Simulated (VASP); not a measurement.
# Sc: density of states

Sc in the hexagonal space group P6₃/mmc, a = 3.283 Å and c = 5.118 Å. An AM05 calculation by VASP (12 × 12 × 7 k-points). The cell was relaxed with AM05. Zero is the Fermi level.

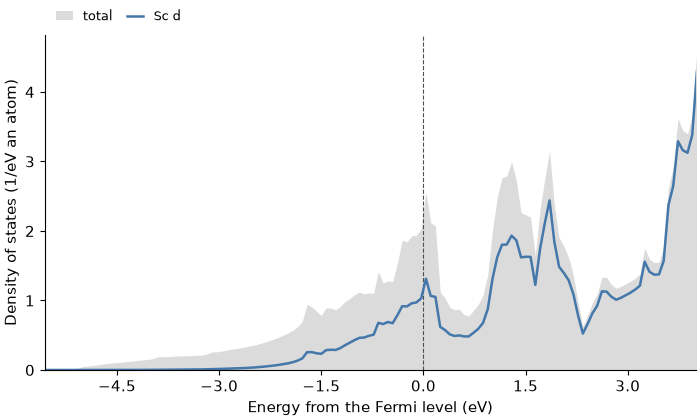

The density of states at the Fermi level is 2.4 per eV and atom. That is more than the 1.2 that the 2 eV below average. From about −5.1 eV up to zero the filled states follow one another without a break and hold 3 electrons an atom; taken together they are mainly Sc d (about 35 %). The run's other 8 electrons an atom lie deeper. The curves by orbital and the shares of the total count only what lies inside spheres round the atoms; the rest lies between them.

Measured cost: 9.8 s on 2 MPI ranks of Intel Xeon 6975P-C (Granite Rapids), shared host (VASP, SCF and DOS, AM05, Sc, 2 atoms, k-mesh 12×12×7, cutoff 400 eV).
